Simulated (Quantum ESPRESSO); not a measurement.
**TaN: geometry relaxation**

The run: geometry relaxation of TaN (Pm, 2 atoms in the cell). Method and program: Kohn-Sham DFT of a periodic cell, PBEsol, GBRV 1.5 PBEsol, no spin polarisation (Quantum ESPRESSO 7.5).

The structure derives from an entry of the Crystallography Open Database.

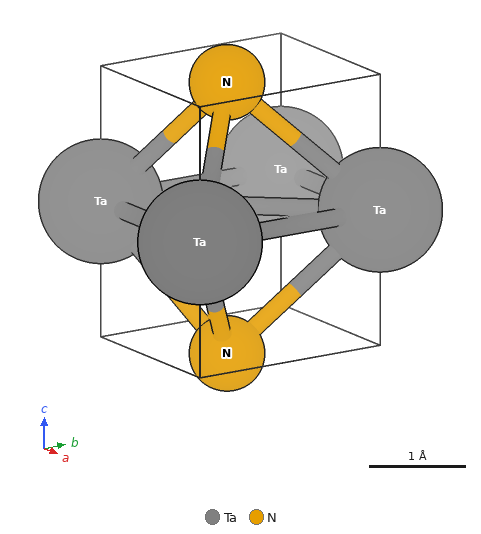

Figure 1. The structure as given in the input (ball-and-stick view of the cell of the calculation, seen slightly off an axis). An atom can appear more than once, as a periodic image. Near neighbours in the periodic cell (some may lie outside the picture): Ta has 6 N at 2.20 to 2.25 Å and 8 Ta at 2.88 to 2.99 Å; N has 6 Ta at 2.20 to 2.25 Å.

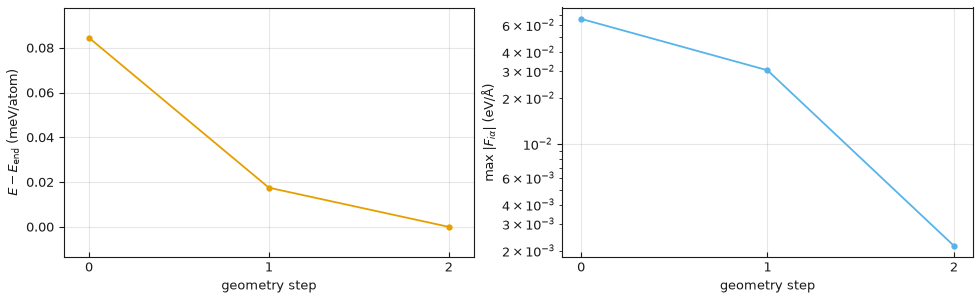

Figure 2. Progress of the relaxation, step by step (steps are counted from 0). The atoms keep their places (all moves are under 0.005 Å). The cell stays as it was. The space group stays Pm (No. 6). Over 2 geometry steps the energy falls by 0.1 meV per atom. The largest force component goes from 0.066 to 0.0022 eV/Å.

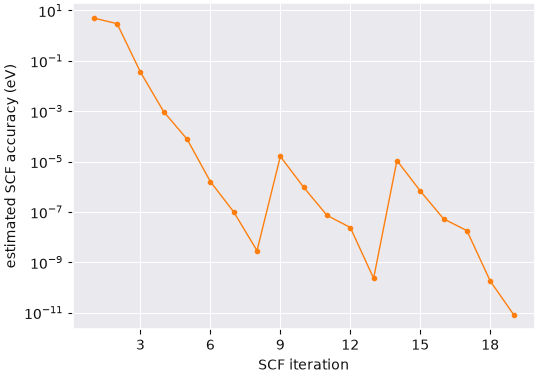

Figure 3. Convergence of the self-consistent field: estimated SCF accuracy against the iteration. The field takes 19 iterations in all.

These pictures come from the run below.

**Input file**
```
&CONTROL
  calculation = 'relax'
  prefix = 'pwscf'
  outdir = './tmp'
  pseudo_dir = './pseudo'
  tprnfor = .true.
  tstress = .true.
  disk_io = 'low'
  nstep = 40
  forc_conv_thr = 0.0004
  etot_conv_thr = 1d-05
/
&SYSTEM
  ibrav = 0
  nat = 2
  ntyp = 2
  ecutwfc = 56
  ecutrho = 448
  nbnd = 15
  occupations = 'smearing'
  smearing = 'fd'
  degauss = 0.00367493
/
&ELECTRONS
  conv_thr = 4d-10
  electron_maxstep = 120
  mixing_beta = 0.5
/
&IONS
  ion_dynamics = 'bfgs'
/
ATOMIC_SPECIES
Ta   180.9479 ta_pbesol_v1.uspp.F.UPF
N     14.0070 n_pbesol_v1.2.uspp.F.UPF
CELL_PARAMETERS angstrom
   2.9380000000    0.0587600000    0.0000000000
  -1.4181123473    2.5150026363    0.0000000000
   0.0000000000    0.0000000000    2.8830000000
ATOMIC_POSITIONS angstrom
Ta     0.0000000000    0.0000000000    1.4415000000
N      1.4859625510    0.8775075454    0.0000000000
K_POINTS automatic
10 10 9 0 0 0
```

Launch command:
```bash
OMP_NUM_THREADS=1 mpirun -n 2 pw.x -nk 2 -in pw.in > pw.out
```

**Log**
```
This program is part of the open-source Quantum ESPRESSO suite
     for quantum simulation of materials; please cite
         "P. Giannozzi et al., J. Phys.:Condens. Matter 21 395502 (2009);
         "P. Giannozzi et al., J. Phys.:Condens. Matter 29 465901 (2017);
         "P. Giannozzi et al., J. Chem. Phys. 152 154105 (2020);
          URL
     in publications or presentations arising from this work. More details at

     Message from routine setup:
     using ibrav=0 with symmetry is DISCOURAGED, use correct ibrav instead

     K-points division:     npool     =       2
     Subspace diagonalization in iterative solution of the eigenvalue problem:
     a serial algorithm will be used

     G-vector sticks info
     --------------------
     sticks:   dense  smooth     PW     G-vecs:    dense   smooth      PW
     Sum         951     477    161                23247     8209    1619

     Using Slab Decomposition

     bravais-lattice index     =            0
     lattice parameter (alat)  =       5.5531  a.u.
     unit-cell volume          =     145.3790 (a.u.)^3
     number of atoms/cell      =            2
     number of atomic types    =            2
     number of electrons       =        18.00
     number of Kohn-Sham states=           15
     kinetic-energy cutoff     =      56.0000  Ry
     charge density cutoff     =     448.0000  Ry
     scf convergence threshold =      4.0E-10
     mixing beta               =       0.5000
     number of iterations used =            8  plain     mixing
     energy convergence thresh.=      1.0E-05
     force convergence thresh. =      4.0E-04
     Exchange-correlation= SLA  PW   PSX  PSC
                           (   1   4  10   8   0   0   0)
     nstep                     =           40

     celldm(1)=   5.553126  celldm(2)=   0.000000  celldm(3)=   0.000000
     celldm(4)=   0.000000  celldm(5)=   0.000000  celldm(6)=   0.000000

     crystal axes: (cart. coord. in units of alat)
               a(1) = (   0.999800   0.019996   0.000000 )
               a(2) = (  -0.482583   0.855854   0.000000 )
               a(3) = (   0.000000   0.000000   0.981084 )

     reciprocal axes: (cart. coord. in units 2 pi/alat)
               b(1) = (  0.989046  0.557685 -0.000000 )
               b(2) = ( -0.023108  1.155394  0.000000 )
               b(3) = (  0.000000 -0.000000  1.019281 )

     PseudoPot. # 1 for Ta read from file:
     ta_pbesol_v1.uspp.F.UPF
     Pseudo is Ultrasoft + core correction, Zval = 13.0
     Generated by new atomic code, or converted to UPF format
     Using radial grid of  921 points,  7 beta functions with:
                l(1) =   0
                l(2) =   0
                l(3) =   1
                l(4) =   1
                l(5) =   2
                l(6) =   2
                l(7) =   3
     Q(r) pseudized with  6 coefficients,  rinner =    1.300   1.300   1.300
                                                       1.300   1.300   1.300
                                                       1.300

     PseudoPot. # 2 for N  read from file:
     n_pbesol_v1.2.uspp.F.UPF
     Pseudo is Ultrasoft + core correction, Zval =  5.0
     Generated by new atomic code, or converted to UPF format
     Using radial grid of  729 points,  4 beta functions with:
                l(1) =   0
                l(2) =   0
                l(3) =   1
                l(4) =   1
     Q(r) pseudized with  8 coefficients,  rinner =    0.900   0.900   0.900

     atomic species   valence    mass     pseudopotential
     Ta               13.00   180.94790     Ta( 1.00)
     N                 5.00    14.00700     N ( 1.00)

      2 Sym. Ops. (no inversion) found

   Cartesian axes

     site n.     atom                  positions (alat units)
         1        Ta     tau(   1) = (   0.0000000   0.0000000   0.4905418  )
         2        N      tau(   2) = (   0.5056724   0.2986154   0.0000000  )

     number of k points=   260  Fermi-Dirac smearing, width (Ry)=  0.0037

     Number of k-points >= 100: set verbosity='high' to print them.

     Dense  grid:    23247 G-vectors     FFT dimensions: (  40,  40,  40)

     Smooth grid:     8209 G-vectors     FFT dimensions: (  27,  25,  25)

     Initial potential from superposition of free atoms

     starting charge      17.9990, renormalised to      18.0000

     negative rho (up, down):  9.361E-02 0.000E+00
     Starting wfcs are   17 randomized atomic wfcs

     Self-consistent Calculation

     iteration #  1     ecut=    56.00 Ry     beta= 0.50
     Davidson diagonalization with overlap
     ethr =  1.00E-02,  avg # of iterations =  3.0

     negative rho (up, down):  9.628E-02 0.000E+00

     total energy              =    -161.89889836 Ry
     estimated scf accuracy    <       0.36940814 Ry

     iteration #  2     ecut=    56.00 Ry     beta= 0.50
     Davidson diagonalization with overlap
     ethr =  2.05E-03,  avg # of iterations =  2.0

     negative rho (up, down):  9.742E-02 0.000E+00

     total energy              =    -162.00067134 Ry
     estimated scf accuracy    <       0.21852014 Ry

     iteration #  3     ecut=    56.00 Ry     beta= 0.50
     Davidson diagonalization with overlap
     ethr =  1.21E-03,  avg # of iterations =  1.4

     negative rho (up, down):  9.948E-02 0.000E+00

     total energy              =    -162.04046664 Ry
     estimated scf accuracy    <       0.00261350 Ry

     iteration #  4     ecut=    56.00 Ry     beta= 0.50
     Davidson diagonalization with overlap
     ethr =  1.45E-05,  avg # of iterations =  2.6

     negative rho (up, down):  9.965E-02 0.000E+00

     total energy              =    -162.04080721 Ry
     estimated scf accuracy    <       0.00006993 Ry

     iteration #  5     ecut=    56.00 Ry     beta= 0.50
     Davidson diagonalization with overlap
     ethr =  3.89E-07,  avg # of iterations =  2.2

     negative rho (up, down):  9.977E-02 0.000E+00

     total energy              =    -162.04081572 Ry
     estimated scf accuracy    <       0.00000572 Ry

     iteration #  6     ecut=    56.00 Ry     beta= 0.50
     Davidson diagonalization with overlap
     ethr =  3.18E-08,  avg # of iterations =  2.0

     negative rho (up, down):  9.977E-02 0.000E+00

     total energy              =    -162.04081630 Ry
     estimated scf accuracy    <       0.00000012 Ry

     iteration #  7     ecut=    56.00 Ry     beta= 0.50
     Davidson diagonalization with overlap
     ethr =  6.88E-10,  avg # of iterations =  1.8

     negative rho (up, down):  9.977E-02 0.000E+00

     total energy              =    -162.04081632 Ry
     estimated scf accuracy    <          7.4E-09 Ry

     iteration #  8     ecut=    56.00 Ry     beta= 0.50
     Davidson diagonalization with overlap
     ethr =  4.10E-11,  avg # of iterations =  2.0

     negative rho (up, down):  9.977E-02 0.000E+00

     End of self-consistent calculation

     Number of k-points >= 100: set verbosity='high' to print the bands.

     the Fermi energy is    20.0244 ev

!    total energy              =    -162.04081632 Ry
     estimated scf accuracy    <          2.1E-10 Ry
     smearing contrib. (-TS)   =      -0.00005006 Ry
     internal energy E=F+TS    =    -162.04076626 Ry

     The total energy is F=E-TS. E is the sum of the following terms:
     one-electron contribution =      -6.56169759 Ry
     hartree contribution      =      15.04512698 Ry
     xc contribution           =     -47.48238954 Ry
     ewald contribution        =    -123.04180611 Ry

     convergence has been achieved in   8 iterations

     negative rho (up, down):  9.977E-02 0.000E+00

     Forces acting on atoms (cartesian axes, Ry/au):

     atom    1 type  1   force =     0.00256890   -0.00040803    0.00000000
     atom    2 type  2   force =    -0.00256890    0.00040803    0.00000000

     Total force =     0.003679     Total SCF correction =     0.000003

     Computing stress (Cartesian axis) and pressure

     negative rho (up, down):  9.977E-02 0.000E+00
          total   stress  (Ry/bohr**3)                   (kbar)     P=      -43.12
  -0.00029194  -0.00063268   0.00000000          -42.95      -93.07        0.00
  -0.00063268  -0.00026711   0.00000000          -93.07      -39.29        0.00
   0.00000000   0.00000000  -0.00032035            0.00        0.00      -47.12

     BFGS Geometry Optimization
     Energy error            =      1.4E-05 Ry
     Gradient error          =      2.6E-03 Ry/Bohr

     number of scf cycles    =   1
     number of bfgs steps    =   0

     energy             new  =    -162.0408163180 Ry

     new trust radius        =       0.0026011021 bohr
     new conv_thr            =       0.0000000004 Ry

ATOMIC_POSITIONS (angstrom)
Ta               0.0013594032       -0.0002159187        1.4415000000
N                1.4846031478        0.8777234641        0.0000000000

     NEW-OLD atomic charge density approx. for the potential

     negative rho (up, down):  9.976E-02 0.000E+00

     Self-consistent Calculation

     iteration #  1     ecut=    56.00 Ry     beta= 0.50
     Davidson diagonalization with overlap
     ethr =  1.00E-06,  avg # of iterations =  2.1

     Threshold (ethr) on eigenvalues was too large:
     Diagonalizing with lowered threshold

     Davidson diagonalization with overlap
     ethr =  6.08E-09,  avg # of iterations =  2.0

     negative rho (up, down):  9.976E-02 0.000E+00

     total energy              =    -162.04082605 Ry
     estimated scf accuracy    <       0.00000115 Ry

     iteration #  2     ecut=    56.00 Ry     beta= 0.50
     Davidson diagonalization with overlap
     ethr =  6.36E-09,  avg # of iterations =  2.0

     negative rho (up, down):  9.976E-02 0.000E+00

     total energy              =    -162.04082614 Ry
     estimated scf accuracy    <       0.00000007 Ry

     iteration #  3     ecut=    56.00 Ry     beta= 0.50
     Davidson diagonalization with overlap
     ethr =  4.10E-10,  avg # of iterations =  2.0

     negative rho (up, down):  9.976E-02 0.000E+00

     total energy              =    -162.04082615 Ry
     estimated scf accuracy    <          5.4E-09 Ry

     iteration #  4     ecut=    56.00 Ry     beta= 0.50
     Davidson diagonalization with overlap
     ethr =  3.00E-11,  avg # of iterations =  1.7

     negative rho (up, down):  9.976E-02 0.000E+00

     total energy              =    -162.04082615 Ry
     estimated scf accuracy    <          1.8E-09 Ry

     iteration #  5     ecut=    56.00 Ry     beta= 0.50
     Davidson diagonalization with overlap
     ethr =  1.02E-11,  avg # of iterations =  1.1

     negative rho (up, down):  9.976E-02 0.000E+00

     End of self-consistent calculation

     Number of k-points >= 100: set verbosity='high' to print the bands.

     the Fermi energy is    20.0239 ev

!    total energy              =    -162.04082615 Ry
     estimated scf accuracy    <          1.7E-11 Ry
     smearing contrib. (-TS)   =      -0.00005036 Ry
     internal energy E=F+TS    =    -162.04077579 Ry

     The total energy is F=E-TS. E is the sum of the following terms:
     one-electron contribution =      -6.55810426 Ry
     hartree contribution      =      15.04337727 Ry
     xc contribution           =     -47.48225320 Ry
     ewald contribution        =    -123.04379559 Ry

     convergence has been achieved in   5 iterations

     negative rho (up, down):  9.976E-02 0.000E+00

     Forces acting on atoms (cartesian axes, Ry/au):

     atom    1 type  1   force =     0.00118340   -0.00008610    0.00000000
     atom    2 type  2   force =    -0.00118340    0.00008610    0.00000000

     Total force =     0.001678     Total SCF correction =     0.000007

     Computing stress (Cartesian axis) and pressure

     negative rho (up, down):  9.976E-02 0.000E+00
          total   stress  (Ry/bohr**3)                   (kbar)     P=      -43.40
  -0.00029424  -0.00062998   0.00000000          -43.28      -92.67        0.00
  -0.00062998  -0.00026747   0.00000000          -92.67      -39.35        0.00
   0.00000000   0.00000000  -0.00032329            0.00        0.00      -47.56

     Energy error            =      9.8E-06 Ry
     Gradient error          =      1.2E-03 Ry/Bohr

     number of scf cycles    =   2
     number of bfgs steps    =   1

     energy             old  =    -162.0408163180 Ry
     energy             new  =    -162.0408261479 Ry

     CASE: energy            _new < energy            _old

     new trust radius        =       0.0021882386 bohr
     new conv_thr            =            4.0E-12 Ry

ATOMIC_POSITIONS (angstrom)
Ta               0.0025142739       -0.0003005293        1.4415000000
N                1.4834482771        0.8778080747        0.0000000000

     NEW-OLD atomic charge density approx. for the potential

     negative rho (up, down):  9.975E-02 0.000E+00

     Self-consistent Calculation

     iteration #  1     ecut=    56.00 Ry     beta= 0.50
     Davidson diagonalization with overlap
     ethr =  1.00E-06,  avg # of iterations =  2.0

     Threshold (ethr) on eigenvalues was too large:
     Diagonalizing with lowered threshold

     Davidson diagonalization with overlap
     ethr =  4.27E-09,  avg # of iterations =  2.0

     negative rho (up, down):  9.975E-02 0.000E+00

     total energy              =    -162.04082869 Ry
     estimated scf accuracy    <       0.00000081 Ry

     iteration #  2     ecut=    56.00 Ry     beta= 0.50
     Davidson diagonalization with overlap
     ethr =  4.48E-09,  avg # of iterations =  2.0

     negative rho (up, down):  9.975E-02 0.000E+00

     total energy              =    -162.04082875 Ry
     estimated scf accuracy    <       0.00000005 Ry

     iteration #  3     ecut=    56.00 Ry     beta= 0.50
     Davidson diagonalization with overlap
     ethr =  2.88E-10,  avg # of iterations =  2.0

     negative rho (up, down):  9.975E-02 0.000E+00

     total energy              =    -162.04082876 Ry
     estimated scf accuracy    <          3.9E-09 Ry

     iteration #  4     ecut=    56.00 Ry     beta= 0.50
     Davidson diagonalization with overlap
     ethr =  2.17E-11,  avg # of iterations =  1.7

     negative rho (up, down):  9.975E-02 0.000E+00

     total energy              =    -162.04082876 Ry
     estimated scf accuracy    <          1.3E-09 Ry

     iteration #  5     ecut=    56.00 Ry     beta= 0.50
     Davidson diagonalization with overlap
     ethr =  7.31E-12,  avg # of iterations =  1.1

     negative rho (up, down):  9.975E-02 0.000E+00

     total energy              =    -162.04082876 Ry
     estimated scf accuracy    <          1.3E-11 Ry

     iteration #  6     ecut=    56.00 Ry     beta= 0.50
     Davidson diagonalization with overlap
     ethr =  1.00E-13,  avg # of iterations =  2.0

     negative rho (up, down):  9.975E-02 0.000E+00

     End of self-consistent calculation

     Number of k-points >= 100: set verbosity='high' to print the bands.

     the Fermi energy is    20.0236 ev

!    total energy              =    -162.04082876 Ry
     estimated scf accuracy    <          6.2E-13 Ry
     smearing contrib. (-TS)   =      -0.00005062 Ry
     internal energy E=F+TS    =    -162.04077814 Ry

     The total energy is F=E-TS. E is the sum of the following terms:
     one-electron contribution =      -6.55513983 Ry
     hartree contribution      =      15.04192897 Ry
     xc contribution           =     -47.48213791 Ry
     ewald contribution        =    -123.04542937 Ry

     convergence has been achieved in   6 iterations

     negative rho (up, down):  9.975E-02 0.000E+00

     Forces acting on atoms (cartesian axes, Ry/au):

     atom    1 type  1   force =     0.00001465    0.00008398    0.00000000
     atom    2 type  2   force =    -0.00001465   -0.00008398    0.00000000

     Total force =     0.000121     Total SCF correction =     0.000001

     Computing stress (Cartesian axis) and pressure

     negative rho (up, down):  9.975E-02 0.000E+00
          total   stress  (Ry/bohr**3)                   (kbar)     P=      -43.63
  -0.00029606  -0.00062762   0.00000000          -43.55      -92.33        0.00
  -0.00062762  -0.00026800   0.00000000          -92.33      -39.42        0.00
   0.00000000   0.00000000  -0.00032580            0.00        0.00      -47.93

     Energy error            =      2.6E-06 Ry
     Gradient error          =      8.4E-05 Ry/Bohr

     bfgs converged in   3 scf cycles and   2 bfgs steps
     (criteria: energy <  1.0E-05 Ry, force <  4.0E-04 Ry/Bohr)

     End of BFGS Geometry Optimization

     Final energy             =    -162.0408287580 Ry

     File ./tmp/pwscf.bfgs deleted, as requested
Begin final coordinates

ATOMIC_POSITIONS (angstrom)
Ta               0.0025142739       -0.0003005293        1.4415000000
N                1.4834482771        0.8778080747        0.0000000000
End final coordinates

=------------------------------------------------------------------------------=
   JOB DONE.
=------------------------------------------------------------------------------=
```

**Trajectory as extended XYZ (Å, eV, eV/Å), 3 frames, from step=0 to step=2**
```
2
Lattice="2.9380 0.0588 0.0000 -1.4181 2.5150 0.0000 0.0000 0.0000 2.8830" Properties=species:S:1:pos:R:3:forces:R:3 step=0 energy=-2204.67762
Ta    0.0000    0.0000    1.4415    0.0660  -0.0105   0.0000
N     1.4860    0.8775    0.0000   -0.0660   0.0105   0.0000
2
Lattice="2.9380 0.0588 0.0000 -1.4181 2.5150 0.0000 0.0000 0.0000 2.8830" Properties=species:S:1:pos:R:3:forces:R:3 step=1 energy=-2204.67775
Ta    0.0014   -0.0002    1.4415    0.0304  -0.0022   0.0000
N     1.4846    0.8777    0.0000   -0.0304   0.0022   0.0000
2
Lattice="2.9380 0.0588 0.0000 -1.4181 2.5150 0.0000 0.0000 0.0000 2.8830" Properties=species:S:1:pos:R:3:forces:R:3 step=2 energy=-2204.67779
Ta    0.0025   -0.0003    1.4415    0.0004   0.0022   0.0000
N     1.4834    0.8778    0.0000   -0.0004  -0.0022   0.0000
```

**Key numbers**

- outcome: converged
- space group (tolerance 0.01 Å): Pm (6)
- electrons treated: 18
- free energy: −2204.6778 eV
- Fermi energy: 20.024 eV
- gap on the k-point mesh: 0.09 eV
- pressure: −4.36 GPa
- final volume: 21.54 Å³
- largest force (length of the vector) at the end: 0.002 eV/Å
- final cell: a = 2.939 Å, b = 2.887 Å, c = 2.883 Å, α = 90.00°, β = 90.00°, γ = 118.27°
- hardware: 2 threads of Arm Neoverse V1, 24 GiB of memory available, shared host
- wall time: 62 s (CPU time 2 min)
- peak memory: 0.32 GiB

**Remarks**

Notes on the run: negative rho. Spin–orbit coupling is left out, which matters for Ta.
